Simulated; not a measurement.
**Single-point calculation, with input and output: Ta$_{2}$O$_{5}$**

The run: single-point calculation of Ta$_{2}$O$_{5}$ (P2/m, 7 atoms in the cell). Method and program: DFT PBE, scalar-relativistic, plane waves, PAW, no spin polarisation.

The structure derives from a Materials Project entry. Figures and captions count atoms from 1; the log counts them from 0 in places.

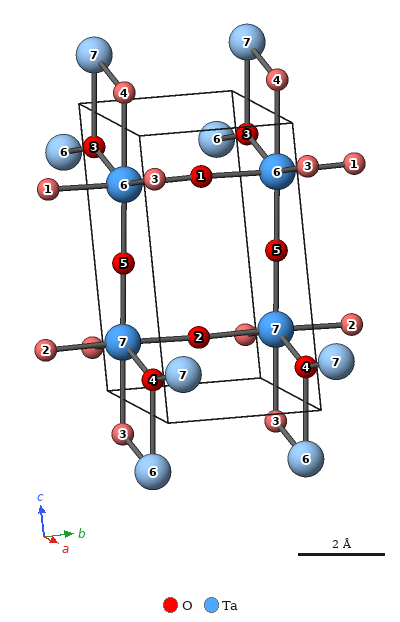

*The structure (ball-and-stick view of the cell of the calculation, seen slightly off an axis; neighbours outside the cell are drawn fainter; atoms are numbered from 1 in the order of the input). An atom can appear more than once, as a periodic image.*

**The input**
```yaml
crystal:
  lattice:
    - [3.8414074236, 0.0, 0.0]
    - [0.0, 3.8627151565, 0.0]
    - [-1.818941865, 0.0, 6.5289584169]
  atoms:
    - { symbol: O, position: [0.6621243, 0.5, 0.79832929] }
    - { symbol: O, position: [0.3378757, 0.5, 0.20167071] }
    - { symbol: O, position: [0.18976057, 0.0, 0.87062125] }
    - { symbol: O, position: [0.81023943, 0.0, 0.12937875] }
    - { symbol: O, position: [0.5, 0.0, 0.5] }
    - { symbol: Ta, position: [0.64953073, 0.0, 0.79131453] }
    - { symbol: Ta, position: [0.35046927, 0.0, 0.20868547] }
basis:
  ecutwfc: 420
kpoints:
  mp_grid: { grid: [6, 6, 4] }
hamiltonian:
  xc: pbe
scf:
  occupations: { method: gaussian, width: 0.1 }
output:
  forces: true
  stress: true
  eigenvalues: true
```

Hardware: 4 threads of Intel Xeon (Sapphire Rapids), 16 GiB of memory available, shared host.

Launched with:
```bash
dft run input.yaml --threads 4 --pin off --max-ram 9216MiB --backend cpu --events-out ev --progress --plain --runs-dir out
```

**What the program printed**
```
Engine: dft, x86_64-unknown-linux-gnu
Pseudopotentials: kind: paw
Pseudopotential: O, paw, valence charge 6, recommended cutoff 420 eV (normal), O.paw
Pseudopotential: Ta, paw, valence charge 13, recommended cutoff 420 eV (normal), Ta.paw
Functional definition: PBE
  parameter kappa = 0.804
  parameter beta = 0.06672455060314922
  exchange = pbe_x(kappa = kappa, mu = beta*pi^2/3)
  correlation = pbe_c(beta = beta)
Crystal: 7 atoms, lattice volume = 96.878 Å³
Basis set: ecut = 420 eV, 1913 PW (Γ), exchange–correlation on 54×54×96 points (8 copies of the dense FFT grid, shifted against one another)
Bands: 35, of which v1, the nominal top of the filled ones, is band 28 counted from 1 (27 counted from 0)
Symmetry: 4 space group operations
Space group: P2/m (ITA 10), of the structure as read, at distance tolerance 4.6e-5 Å
k-points: 56 of 144
Non-local potential: O, projectors of the file, l = 0: 2, l = 1: 2, l = 2: 1
Non-local potential: Ta, projectors of the file, l = 0: 3, l = 1: 2, l = 2: 2, l = 3: 1
PAW form: soft (Blöchl's): semilocal exchange-correlation on the pseudo side does not see the compensation charge
PAW one-centre angular grid: O, 110 points (default); XC on 64 Gauss nodes
PAW one-centre angular grid: Ta, 590 points (default); XC on 64 Gauss nodes
Initial density: superposition of atomic densities (neutral atoms: chi_scale 0, normalization atom), corrected by the library's trained network
Initial wavefunctions: pseudopotential atomic-orbital guess
Functional: x = pbe(κ = 0.804, μ = 0.2195149727645171), c = pbe(β = 0.06672455060314922)
SCF iter   1: F=—  HF=-22709.178529 eV  |F-HF|=—  |Δ(HF+E_count)|=         —  Δρ=3.62e-3  dr2=8.24e-3  ethr=1.77e-3  ⟨swp⟩=5.7  Hψ=8223  notcnv=0
preconditioner: auto → Resta (q_TF=auto, 2.490 Å⁻¹)  ε∞=5.3  [insulator: Δε(μ)=2.264 eV  Ē_g=11.440 eV  σ=0.100 eV  W_gap=1.00  n_scr=26 (ndim 8)  ℏωp=23.9 eV  f_vac=0.158  D(μ)=0.00/eV (n_scr^D=0)  ε∞_Penn≈5.3]
SCF iter   2: F=—  HF=-22709.178304 eV  |F-HF|=—  |Δ(HF+E_count)|=   2.26e-4  Δρ=1.52e-3  dr2=1.27e-3  ethr=1.47e-5  ⟨swp⟩=2.0  Hψ=3226  notcnv=0
SCF iter   3: F=—  HF=-22709.178631 eV  |F-HF|=—  |Δ(HF+E_count)|=   3.27e-4  Δρ=7.94e-4  dr2=3.44e-4  ethr=2.26e-6  ⟨swp⟩=2.0  Hψ=2694  notcnv=0
automatic band count: iteration 3 solves 34 bands in place of 35: the levels show a gap, and the empty bands left out lie too high to hold charge; the band table lists the bands solved (type scf.n_extra_bands for more)
SCF iter   4: F=—  HF=-22709.178845 eV  |F-HF|=—  |Δ(HF+E_count)|=   2.15e-4  Δρ=1.13e-4  dr2=9.89e-6  ethr=6.14e-7  ⟨swp⟩=3.1  Hψ=3770  notcnv=0
SCF iter   5: F=—  HF=-22709.177926 eV  |F-HF|=—  |Δ(HF+E_count)|=   9.20e-4  Δρ=8.60e-5  dr2=5.97e-6  ethr=1.77e-8  ⟨swp⟩=2.0  Hψ=3334  notcnv=0
SCF iter   6: F=—  HF=-22709.177925 eV  |F-HF|=—  |Δ(HF+E_count)|=   5.00e-7  Δρ=2.01e-5  dr2=3.03e-7  ethr=1.07e-8  ⟨swp⟩=2.0  Hψ=2909  notcnv=0
SCF iter   7: F=-22709.177926 eV  HF=-22709.177926 eV  |F-HF|=1.79e-8  |Δ(HF+E_count)|=   2.72e-7  Δρ=6.95e-6  dr2=4.26e-8  ethr=1.79e-10  ⟨swp⟩=6.5  Hψ=7391  notcnv=0
SCF 1 converged in 7 iterations: F = -22709.177926 eV  dr2 = 4.26e-8
  greatest PAW one-centre occupation: 0.999 electrons in one spin orbital (limit 2), on the Ta atom at site 6 (counted from 0), in its partial waves of l = 0
SCF converged after 7 iterations
Free energy (F): -22709.177926 eV
Harris-Foulkes:  -22709.177926 eV  (|F-HF|=1.79e-8)
Internal energy: -22709.177926 eV  (E = F + TS)
E sigma→0 (E₀):  -22709.177926 eV
Fermi energy:    8.234261 eV
--- Per-component energies (eV) ---
  E_band       = -546.620074
  E_kinetic    = 1601.971550
  E_local      = -4423.322559  (includes V_loc(G=0)·N_el)
  E_nonlocal   = 268.823772
  E_hartree    = 1643.338141
  E_xc         = -802.993691
  E_vxc        = -874.790944  (∫ρ·V_xc dr)
  E_paw        = -17584.975582  (= ΣΔE_a)
  E_vpaw       = -405.991790  (= ΣTr[D̂ρ^β])
  E_aug_tail   = 0.012440  (compensation charges beyond the density's cutoff)
  E_ewald      = -3412.031995
  E_smearing   = -0.000000  (= −TS)
  E_closure    = 0.000000  (closes the sum)
  Σ components = -22709.177926   (vs F -22709.177926, Δ=0.00e0)
--- Forces (eV/Å), atoms counted from 1 ---
  atom   1  O     -0.00269822     0.00000000    -0.02784140
  atom   2  O      0.00269822    -0.00000000     0.02784140
  atom   3  O     -0.00499965     0.00000000    -0.06913633
  atom   4  O      0.00499965    -0.00000000     0.06913633
  atom   5  O      0.00000000     0.00000000     0.00000000
  atom   6  Ta    -0.02453315     0.00000000     0.01848433
  atom   7  Ta     0.02453315    -0.00000000    -0.01848433
  max |Σ_I F_I| component: 3.47e-18 eV/Å
--- Stress (GPa, compression-positive) ---
        3.850799       0.000000      -0.001238
        0.000000       4.611733      -0.000000
       -0.001238      -0.000000       4.044175
  P = ⅓ Tr σ = 4.1689 GPa (41.689 kbar)
--- Band table (eV; the first three rows and the last of 56) ---
  k-point 0: bands = ["-60.6678", "-60.6597", "-27.4591", "-27.2746", "-27.2181", "-27.2122", "-27.0935", "-27.0732", "-11.3698", "-10.5772", "-9.9438", "-9.8757", "-9.8696", "2.0590", "2.0759", "2.1642", "3.8515", "3.9246", "4.5368", "4.6756", "4.9970", "5.3472", "5.6141", "6.0451", "6.1716", "6.2837", "6.4770", "6.4948", "9.4095", "9.7960", "9.9478", "11.4672", "11.5106", "12.4502"]
  k-point 1: bands = ["-60.6676", "-60.6598", "-27.4292", "-27.2763", "-27.2459", "-27.2143", "-27.0920", "-27.0747", "-11.2886", "-10.5818", "-10.0604", "-9.9249", "-9.7850", "1.3699", "2.0627", "2.9806", "3.9137", "4.1655", "4.4718", "4.4866", "4.8956", "5.3862", "5.7258", "6.1056", "6.1731", "6.1832", "6.3985", "6.4353", "9.3889", "9.8184", "9.9287", "11.3920", "11.6171", "12.8892"]
  k-point 2: bands = ["-60.6674", "-60.6600", "-27.3809", "-27.2962", "-27.2774", "-27.2128", "-27.0901", "-27.0766", "-11.1927", "-10.5887", "-10.1792", "-9.9218", "-9.7629", "1.1200", "1.9777", "3.5419", "3.9944", "4.2164", "4.3893", "4.5701", "4.6196", "5.4274", "5.8922", "6.0176", "6.1772", "6.2276", "6.3144", "6.3198", "9.3701", "9.8399", "9.9125", "11.3115", "11.7196", "12.8881"]
  k-point 55: bands = ["-60.6622", "-60.6621", "-27.4360", "-27.4174", "-27.2817", "-27.2303", "-27.2010", "-27.1978", "-10.2999", "-9.9169", "-9.6251", "-8.4352", "-8.4086", "1.2378", "1.3994", "1.4875", "1.4891", "2.0370", "2.1277", "2.2246", "3.2865", "3.4056", "3.7020", "4.6415", "5.1177", "6.4026", "6.9761", "7.0985", "10.3209", "12.1573", "12.6901", "13.3107", "13.5569", "13.8479"]
```

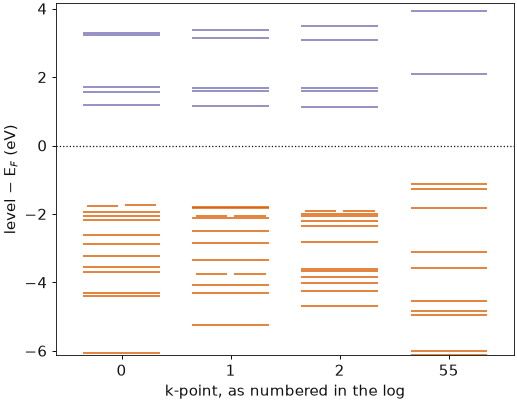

*Kohn–Sham levels near the Fermi level (dotted) at the few k-points that the log prints; levels within 0.02 eV of each other stand side by side.*

Among these points the highest filled and lowest empty levels are 2.27 eV apart, which is the gap on the mesh.

**Summary**

| quantity | value |
| --- | --- |
| outcome | converged |
| space group (tolerance 0.01 Å) | P2/m (10) |
| electrons treated | 56 |
| free energy | −22709.1779 eV |
| Fermi energy | 8.234 eV |
| gap on the k-point mesh | 2.27 eV |
| pressure | 4.17 GPa |
| largest force (length of the vector) | 0.069 eV/Å |
| wall time | 3.4 s (CPU time 12 s) |
| peak memory | 0.53 GiB |

Spin–orbit coupling is left out, which matters for Ta.
